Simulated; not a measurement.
# Sensitivity of the G0W0 gap of CaF2 (Fluorite)

Aim: change settings of a G0W0 run on CaF2 (Fluorite) and see what moves.

Method: G0W0 on PBE, plane waves, PAW.

## Step 1: The starting structure

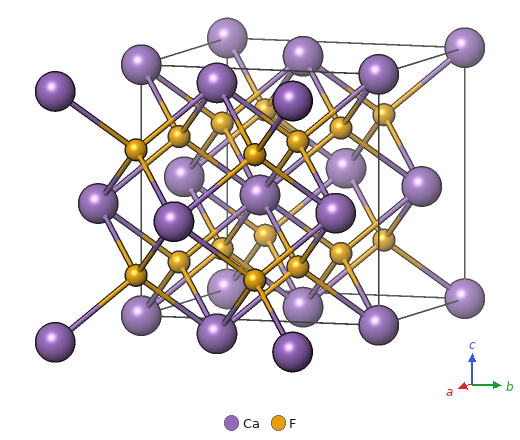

The cell as given, slightly off an axis (calcium purple, fluorine orange). 2×1×1 cells are drawn. This picture shows the conventional cell, with its axes. Some periodic images of atoms are drawn too.

The cell and positions come from the Crystallography Open Database and are kept as given unless a step says otherwise. The default PAW set here is soft_2. Its files were made with PBE.

## Step 2: The base run: 4×4×4 mesh, 121 empty bands, screening to 120 eV

Now the one-shot GW correction: screening in the RPA, then the self-energy of the levels asked for.

Input file input.yaml:

```yaml
crystal:
  lattice:
    - [0.0, 2.731, 2.731]
    - [2.731, 0.0, 2.731]
    - [2.731, 2.731, 0.0]
  atoms:
    - { symbol: Ca, position: [0.0, 0.0, 0.0] }
    - { symbol: F, position: [0.25, 0.25, 0.25] }
    - { symbol: F, position: [0.75, 0.75, 0.75] }
kpoints:
  mp_grid: { grid: [4, 4, 4] }
hamiltonian:
  xc: pbe
scf:
  occupations: { method: fixed }
gw:
  n_empty_bands: 121
  ecut_chi: 120
  qp_bands: [v2, c2]
  qp_kpoints: band_edges
  screening: { model: contour_deformation }
```

Launch:

```
$ dft run input.yaml --threads 3 --pin off --max-ram 92160MiB --backend cuda --events-out ev --progress --plain --runs-dir out --devices 1 --max-vram 13GiB  # rebuilt from the run's record
```

Numbers of over 12 decimals in the logs are rounded to 6 here.

What it wrote:

```text
GPUs: using 1 of 1 available (devices: 1).
Engine: dft, x86_64-unknown-linux-gnu
Pseudopotentials: kind: paw
Pseudopotential: Ca, paw, valence charge 10, recommended cutoff 420 eV (normal), Ca.paw
Pseudopotential: F, paw, valence charge 7, recommended cutoff 420 eV (normal), F.paw
Functional definition: PBE
  parameter kappa = 0.804
  parameter beta = 0.066725
  exchange = pbe_x(kappa = kappa, mu = beta*pi^2/3)
  correlation = pbe_c(beta = beta)
device memory: the entry about to start is reckoned to put 0.8 GiB on a device that reports 68.7 GiB free (of which the cap on the GPU budget leaves the run 13.0 GiB)
GPU FFT provider: cuFFT
GPU libraries: cuBLAS 13.8.2, cuFFT 12.4.0, cuSOLVER 12.3.4
Crystal: 3 atoms, lattice volume = 40.738 Å³
Basis set: ecut = 420 eV, 821 PW (Γ)
Bands: 16, of which v1, the nominal top of the filled ones, is band 12 counted from 1 (11 counted from 0)
Symmetry: 48 space group operations
Space group: Fm-3m (ITA 225), of the structure as read, at distance tolerance 3.4e-5 Å
k-points: 8 of 64
Non-local potential: Ca, projectors of the file, l = 0: 3, l = 1: 2, l = 2: 2
Non-local potential: F, projectors of the file, l = 0: 2, l = 1: 2, l = 2: 1
PAW form: soft (Blöchl's): semilocal exchange-correlation on the pseudo side does not see the compensation charge
PAW one-centre angular grid: Ca, 110 points (default); XC on 64 Gauss nodes
PAW one-centre angular grid: F, 110 points (default); XC on 64 Gauss nodes
Initial density: superposition of atomic densities (neutral atoms: chi_scale 0, normalization atom), corrected by the library's trained network
Initial wavefunctions: pseudopotential atomic-orbital guess
GPU buffer pool allocated for 19683 grid points (all kernels)
GPU transforms: local potential and band sums: pruned to the plane-wave sphere, on 25×25×25
Functional: x = pbe(κ = 0.804, μ = 0.219515), c = pbe(β = 0.066725)
SCF iter   1: F=—  HF=-3439.803979 eV  |F-HF|=—  |Δ(HF+E_count)|=         —  Δρ=1.08e-3  dr2=3.18e-4  ethr=1.77e-3  ⟨swp⟩=4.2  Hψ=636  notcnv=0  defer=9
preconditioner: auto → none  [insulator: Δε(μ)=7.307 eV  Ē_g=18.426 eV  n_scr=14 (ndim 8)  ℏωp=27.3 eV  f_vac=0.118  ε∞_Penn≈3.2]
SCF iter   2: F=—  HF=-3439.804248 eV  |F-HF|=—  |Δ(HF+E_count)|=   2.68e-4  Δρ=1.42e-3  dr2=5.93e-4  ethr=1.32e-6  ⟨swp⟩=2.2  Hψ=308  notcnv=0  defer=14
SCF iter   3: F=—  HF=-3439.804125 eV  |F-HF|=—  |Δ(HF+E_count)|=   1.23e-4  Δρ=4.81e-4  dr2=7.72e-5  ethr=1.32e-6  ⟨swp⟩=2.0  Hψ=190  notcnv=0  defer=13
SCF iter   4: F=—  HF=-3439.804153 eV  |F-HF|=—  |Δ(HF+E_count)|=   2.76e-5  Δρ=9.76e-5  dr2=2.86e-6  ethr=3.22e-7  ⟨swp⟩=2.0  Hψ=186  notcnv=0  defer=11
iter 5 did not close the SCF: its close was put off for the readings that it lacked (scf_convergence_deferred on its scf_iter line)
[...]
Internal energy: -3439.804156 eV  (E = F + TS)
E sigma→0 (E₀):  -3439.804156 eV
Fermi energy:    3.326400 eV
--- Per-component energies (eV) ---
  E_band       = -186.470067
  E_kinetic    = 694.005417
  E_local      = -1788.710948  (includes V_loc(G=0)·N_el)
  E_nonlocal   = 210.152995
  E_hartree    = 636.789578
  E_xc         = -299.056800
  E_vxc        = -378.623382  (∫ρ·V_xc dr)
  E_paw        = -1259.598143  (= ΣΔE_a)
  E_vpaw       = -196.876274  (= ΣTr[D̂ρ^β])
  E_aug_tail   = 0.004108  (compensation charges beyond the density's cutoff)
  E_ewald      = -1633.390363
  E_smearing   = -0.000000  (= −TS)
  E_closure    = 0.000000  (closes the sum)
  Σ components = -3439.804156   (vs F -3439.804156, Δ=0.00e0)
--- Band table (eV; the first three rows and the last of 8) ---
  k-point 0: bands = [... 8 lower, 1.2228, 3.0718, 3.0718, 3.0718, 10.6274, 12.4977, 12.4977, 14.5525]
  k-point 1: bands = [... 8 lower, 1.6498, 2.5139, 2.8182, 2.8182, 11.9290, 12.6073, 12.6073, 14.1687]
  k-point 2: bands = [... 8 lower, 2.0416, 2.0900, 2.4914, 2.4914, 12.7124, 12.7124, 13.0781, 14.0692]
  k-point 7: bands = [... 8 lower, 2.2864, 2.2864, 3.0492, 3.2363, 11.7759, 13.0749, 13.2631, 13.2631]
--- G₀W₀: contour deformation, 5 samples at zero and on the imaginary axis and 1 off it, 64 q-points, 121 empty bands' worth ---
  eigenvalues of the whole cell's RPA ε∞ on this k-mesh (on a slab, of 1 + 4πα/V) = 2.1938, 2.1938, 2.1938; static W/v taken at q = 0 is 0.455824
  bands read: the sum over 133 bands ends inside a degenerate multiplet in 2 slots, whose members it reads at an even weight; the widest, k=0: bands 133 to 135 (counted from 1) at 1/3 each
  gw.qp_kpoints: band_edges: 8 of 8 stored k-points solved, in 1 pass; an edge of the gap read off the rows below is read off those points alone
  `?` marks the rows in doubt; gw_qp.tsv's column doubts and the gw_qp event give each row's grounds
    ik  band        ε_KS         Σx   Σc(E_QP)       V_xc       Z   E_QP_lin       E_QP  E_QP is
     0    11      3.0718   -31.6666     5.6168   -23.9149  0.7941     0.8886     0.9370  root
     0    12      3.0718   -31.6666     5.6168   -23.9149  0.7941     0.8886     0.9370  root
     0    13     10.6274    -5.9702    -3.3463   -10.2757  0.8837    11.5912    11.5867  root
     0    14     12.4977    -7.9353    -4.6373   -15.6105  0.8540    15.6168    15.5355  root
     1    11      2.8182   -31.2427     5.5941   -23.4784  0.7935     0.5965     0.6480  root
     1    12      2.8182   -31.2427     5.5941   -23.4784  0.7935     0.5965     0.6480  root
     1    13     11.9290    -6.9679    -3.3412   -11.5316  0.8753    13.1597    13.1515  root
     1    14     12.6073    -8.2603    -4.6073   -15.9083  0.8519    15.7309    15.6480  root
[...]
4    14     13.0378    -8.4960    -4.8095   -16.5073  0.8469    16.3405    16.2396  root ?
[...]
6    14     12.8490    -9.2746    -4.5914   -16.9886  0.8540    16.0526    15.9716  root
     7    11      3.0492   -31.4922     5.5745   -23.8175  0.7937     0.9019     0.9489  root
     7    12      3.2363   -31.9515     5.6470   -24.2035  0.7940     1.0891     1.1352  root
     7    13     11.7759    -8.2465    -3.8181   -14.4034  0.8589    14.1545    14.1147  root
     7    14     13.0749    -8.5497    -4.8176   -16.5745  0.8462    16.3844    16.2822  root ?
[key lines of the parts left out:]
SCF converged after 6 iterations
Free energy (F): -3439.804156 eV
```

Wall time 6.7 s (1 × NVIDIA H100 80GB HBM3 (shared by 6 runs) with 3 threads of AMD EPYC 7R13 (Zen 3), shared host); peak memory 1 GiB; 7.1 s of CPU time.

This step gave:

```yaml
bands_summed: 133
rpa_eps_infinity_on_this_mesh_eigenvalues: 2.194, 2.194, 2.194
plane_waves_in_the_screening_matrix: 113
q_points_in_the_mesh: 64
g0w0_gap_on_the_mesh: 10.34 eV
k_of_the_valence_top: 0, -0.5, -0.5
k_of_the_conduction_bottom: 0, 0, 0
starting_gap_on_the_mesh: 7.301 eV
z_at_the_valence_top: 0.7942
z_at_the_conduction_bottom: 0.8837
least_direct_g0w0_gap_on_the_computed_points: 10.65 eV
```

The gap on the mesh goes from 7.30 eV to 10.34 eV, a correction of +3.04 eV. Between the two edge states, bare exchange in place of the xc potential would open the gap by 12.04 eV, and correlation takes back 8.99 eV.

## Step 3: Variant: all filled levels at the zone centre

input.yaml, the sections that differ from step 2:

```yaml
gw:
  n_empty_bands: 92
  ecut_chi: 100
  qp_bands: [lowest, c2]
  qp_kpoints: [[0, 0, 0]]
  screening: { model: contour_deformation }
# crystal, kpoints, hamiltonian, scf: as in step 2
```

What it wrote:

```text
GPUs: using 1 of 1 available (devices: 1).
[...]
GPU FFT provider: cuFFT
GPU libraries: cuBLAS 13.8.2, cuFFT 12.4.0, cuSOLVER 12.3.4
Crystal: 3 atoms, lattice volume = 40.738 Å³
Basis set: ecut = 420 eV, 821 PW (Γ)
Bands: 16, of which v1, the nominal top of the filled ones, is band 12 counted from 1 (11 counted from 0)
[... 1 set-up line as in the run before ...]
[...]
k-points: 8 of 64
[...]
GPU buffer pool allocated for 19683 grid points (all kernels)
[...]
SCF iter   1: F=—  HF=-3439.803979 eV  |F-HF|=—  |Δ(HF+E_count)|=         —  Δρ=1.08e-3  dr2=3.18e-4  ethr=1.77e-3  ⟨swp⟩=4.2  Hψ=636  notcnv=0  defer=9
[...]
SCF iter   6: F=-3439.804156 eV  HF=-3439.804156 eV  |F-HF|=4.98e-10  |Δ(HF+E_count)|=   6.17e-9  Δρ=2.59e-6  dr2=2.08e-9  ethr=2.42e-10  ⟨swp⟩=3.4  Hψ=586  notcnv=0
SCF 1 converged in 6 iterations: F = -3439.804156 eV  dr2 = 2.08e-9
[...]
NSCF: frozen V_eff on 8 k-points
[...]
G₀W₀ screening: q 1/8
[... further progress lines ...]
[...]
SCF converged after 6 iterations
Free energy (F): -3439.804156 eV
[...]
Internal energy: -3439.804156 eV  (E = F + TS)
E sigma→0 (E₀):  -3439.804156 eV
Fermi energy:    3.326400 eV
[...]
--- Band table (eV; the first three rows and the last of 8) ---
  k-point 0: bands = [... 8 lower, 1.2228, 3.0718, 3.0718, 3.0718, 10.6274, 12.4977, 12.4977, 14.5525]
  k-point 1: bands = [... 8 lower, 1.6498, 2.5139, 2.8182, 2.8182, 11.9290, 12.6073, 12.6073, 14.1687]
  k-point 2: bands = [... 8 lower, 2.0416, 2.0900, 2.4914, 2.4914, 12.7124, 12.7124, 13.0781, 14.0692]
  k-point 7: bands = [... 8 lower, 2.2864, 2.2864, 3.0492, 3.2363, 11.7759, 13.0749, 13.2631, 13.2631]
[...]
0     1    -32.7053   -39.8179    11.4107   -26.0436  0.6922   -35.1410   -35.0689  root
     0     2    -16.6003   -39.1482    10.5373   -25.0210  0.6700   -20.0120   -20.1902  root ?
     0     3    -15.8323   -40.1415    10.6893   -26.0761  0.7155   -19.5982   -19.2084  root ?
     0     4    -13.6436   -31.8073     4.8753   -23.8196  0.8068   -16.8567   -16.7559  root ?
     0     5    -13.6436   -31.8073     4.8753   -23.8196  0.8068   -16.8567   -16.7559  root ?
     0     6    -13.6436   -31.8073     4.8753   -23.8196  0.8068   -16.8567   -16.7559  root ?
     0     7      1.2228   -29.0491     5.6321   -21.1116  0.7862    -1.1541    -1.0827  root
     0     8      1.2228   -29.0491     5.6321   -21.1116  0.7862    -1.1541    -1.0827  root
     0     9      1.2228   -29.0491     5.6321   -21.1116  0.7862    -1.1541    -1.0827  root
     0    10      3.0718   -31.6666     5.6522   -23.9149  0.7956     0.9256     0.9724  root
     0    11      3.0718   -31.6666     5.6522   -23.9149  0.7956     0.9256     0.9724  root
     0    12      3.0718   -31.6666     5.6522   -23.9149  0.7956     0.9256     0.9724  root
     0    13     10.6274    -5.9702    -3.3469   -10.2757  0.8840    11.5906    11.5861  root
     0    14     12.4977    -7.9353    -4.5816   -15.6105  0.8540    15.6767    15.5912  root
```

The job ended after 3.1 s (1 × NVIDIA H100 80GB HBM3 (shared by 6 runs) with 3 threads; peak memory 1 GiB).

Absolute levels on the run's own zero. QP, by row:

```
k index  band  KS (eV)  Sigma_x (eV)  Sigma_c (eV)  Vxc (eV)       Z  QP linearised (eV)  QP (eV)  source          doubts
      0     1   -32.71        -39.82         11.41    -26.04  0.6922              -35.14   -35.07    root                
      0     2    -16.6        -39.15         10.54    -25.02    0.67              -20.01   -20.19    root  energies_apart
      0     3   -15.83        -40.14         10.69    -26.08  0.7155               -19.6   -19.21    root  energies_apart
      0     4   -13.64        -31.81         4.875    -23.82  0.8068              -16.86   -16.76    root  energies_apart
      0     5   -13.64        -31.81         4.875    -23.82  0.8068              -16.86   -16.76    root  energies_apart
      0     6   -13.64        -31.81         4.875    -23.82  0.8068              -16.86   -16.76    root  energies_apart
      0     7    1.223        -29.05         5.632    -21.11  0.7862              -1.154   -1.083    root                
      0     8    1.223        -29.05         5.632    -21.11  0.7862              -1.154   -1.083    root                
      0     9    1.223        -29.05         5.632    -21.11  0.7862              -1.154   -1.083    root                
      0    10    3.072        -31.67         5.652    -23.91  0.7956              0.9256   0.9724    root                
      0    11    3.072        -31.67         5.652    -23.91  0.7956              0.9256   0.9724    root                
      0    12    3.072        -31.67         5.652    -23.91  0.7956              0.9256   0.9724    root                
      0    13    10.63         -5.97        -3.347    -10.28   0.884               11.59    11.59    root                
      0    14     12.5        -7.935        -4.582    -15.61   0.854               15.68    15.59    root
```

Against the base:

```
              setting        base       variant
          empty bands         121            92
screening cutoff (eV)         120           100
         levels asked    v2 to c2  lowest to c2
         points asked  band edges   [[0, 0, 0]]
```

## Step 4: Variant: wavefunction cutoff

Changes to input.yaml since step 3:

```diff
@@ -18,4 +18,6 @@
   ecut_chi: 100
-  qp_bands: [lowest, c2]
-  qp_kpoints: [[0, 0, 0]]
+  qp_bands: [v2, c2]
+  qp_kpoints: band_edges
   screening: { model: contour_deformation }
+basis:
+  ecutwfc: 350
```

What it wrote:

```text
Warning: basis.ecutwfc = 350 eV is below the records' recommended 420 eV, and the density's cutoff is lower with it unless basis.ecutrho_ratio is high enough to keep the records' density cutoff: compare with a run at a higher cutoff
GPUs: using 1 of 1 available (devices: 1).
[...]
GPU FFT provider: cuFFT
GPU libraries: cuBLAS 13.8.2, cuFFT 12.4.0, cuSOLVER 12.3.4
Crystal: 3 atoms, lattice volume = 40.738 Å³
Basis set: ecut = 350 eV, 609 PW (Γ)
Bands: 16, of which v1, the nominal top of the filled ones, is band 12 counted from 1 (11 counted from 0)
[... 1 set-up line as in the run before ...]
[...]
k-points: 8 of 64
[...]
GPU buffer pool allocated for 13824 grid points (all kernels)
[...]
SCF iter   1: F=—  HF=-3439.580211 eV  |F-HF|=—  |Δ(HF+E_count)|=         —  Δρ=7.09e-3  dr2=3.28e-3  ethr=1.77e-3  ⟨swp⟩=4.1  Hψ=648  notcnv=0  defer=8
[...]
SCF iter   6: F=-3439.581517 eV  HF=-3439.581517 eV  |F-HF|=8.76e-9  |Δ(HF+E_count)|=   4.26e-7  Δρ=7.73e-6  dr2=2.49e-8  ethr=4.17e-10  ⟨swp⟩=5.0  Hψ=512  notcnv=0
SCF 1 converged in 6 iterations: F = -3439.581517 eV  dr2 = 2.49e-8
[...]
G₀W₀ screening: q 1/8
[... further progress lines ...]
[...]
SCF converged after 6 iterations
Free energy (F): -3439.581517 eV
[...]
Internal energy: -3439.581517 eV  (E = F + TS)
E sigma→0 (E₀):  -3439.581517 eV
Fermi energy:    3.325459 eV
[...]
--- Band table (eV; the first three rows and the last of 8) ---
  k-point 0: bands = [... 8 lower, 1.2138, 3.0633, 3.0633, 3.0633, 10.6202, 12.4961, 12.4961, 14.5460]
  k-point 1: bands = [... 8 lower, 1.6409, 2.5050, 2.8138, 2.8138, 11.9226, 12.6064, 12.6064, 14.1622]
  k-point 2: bands = [... 8 lower, 2.0316, 2.0804, 2.4824, 2.4824, 12.7096, 12.7096, 13.0716, 14.0635]
  k-point 7: bands = [... 8 lower, 2.2767, 2.2767, 3.0413, 3.2273, 11.7705, 13.0721, 13.2580, 13.2580]
[...]
0    11      3.0633   -31.6489     5.6568   -23.8819  0.7957     0.9057     0.9531  root
     0    12      3.0633   -31.6489     5.6568   -23.8819  0.7957     0.9057     0.9531  root
     0    13     10.6202    -5.9627    -3.3464   -10.2688  0.8841    11.5845    11.5799  root
     0    14     12.4961    -7.9359    -4.5776   -15.6106  0.8541    15.6789    15.5932  root
     1    11      2.8138   -31.2209     5.6328   -23.4371  0.7952     0.6121     0.6628  root
     1    12      2.8138   -31.2209     5.6328   -23.4371  0.7952     0.6121     0.6628  root
     1    13     11.9226    -6.9569    -3.3255   -11.5191  0.8758    13.1679    13.1594  root
     1    14     12.6064    -8.2579    -4.5467   -15.9035  0.8521    15.7927    15.7053  root
[...]
4    14     13.0358    -8.4928    -4.7463   -16.5019  0.8471    16.4050    16.2986  root ?
[...]
6    14     12.8434    -9.2702    -4.5280   -16.9837  0.8548    16.1143    16.0290  root
     7    11      3.0413   -31.4747     5.6121   -23.7830  0.7954     0.9154     0.9616  root
     7    12      3.2273   -31.9322     5.6853   -24.1676  0.7957     1.1028     1.1481  root
     7    13     11.7705    -8.2332    -3.7695   -14.3899  0.8593    14.1995    14.1576  root
     7    14     13.0721    -8.5474    -4.7544   -16.5707  0.8464    16.4488    16.3410  root ?
```

Run time: 3.2 s. Hardware: 1 × NVIDIA H100 80GB HBM3 (shared by 6 runs) with 3 threads; peak memory 1 GiB.

The G0W0 gap on the mesh is 10.323 eV.

Against the base:

```
              setting  base  variant
          empty bands   121       92
screening cutoff (eV)   120      100
         typed cutoff     -      350
```

```
                                    quantity  variant    base
                    starting gap on the mesh    7.295   7.301
                        G0W0 gap on the mesh   10.323  10.345
least direct G0W0 gap on the computed points   10.627  10.650
                        Z at the valence top    0.796   0.794
                  Z at the conduction bottom    0.884   0.884
```

## Step 5: Results

| Item | Value |
| --- | --- |
| base | 10.34 eV, 6.7 s |
| all filled levels at the zone centre | direct gap at the listed points 10.61 eV, 3.1 s |
| wavefunction cutoff | 10.32 eV, 3.2 s |

In words: All filled levels at the zone centre: only the listed points were computed; the least direct gap there is 10.61 eV, with empty bands, screening cutoff, levels asked and points asked changed against the base. Wavefunction cutoff: the gap moves by −0.02 eV and the time by a factor of 0.48 (the plane-wave cutoff goes from 420 to 350 eV). The variant differs from the base in empty bands, screening cutoff and typed cutoff together, so the change can't be laid to one of them. All runs here use a coarse mesh and modest cutoffs; they test settings and are not final values. The 4×4×4 mesh is coarse for this cell (its supercell is 15 Å along the shortest edge). The RPA ε∞ on it, from the PBE start, is 2.19; such meshes misread the long-range screening, most where the gap is narrow.

[Paths, hosts, dates, memory and timing lines, banners, echoed tables and standing remarks are left out of the program output.]

[Logs are printed without paths, hosts, clocks, repeated set-up lines and the standing remarks that a program may print on its own settings, such as how far it seeks lower states.]

[Runs of the session that timed out or met a known fault of the program may be left out.]

[Cells called generated may have been cut or substituted from an entry of the Crystallography Open Database or the Materials Project.]

[Hosts, paths, dates, database ids (printed as entryN), source tags and the programs' standing remarks are cut or masked in the printed files.]
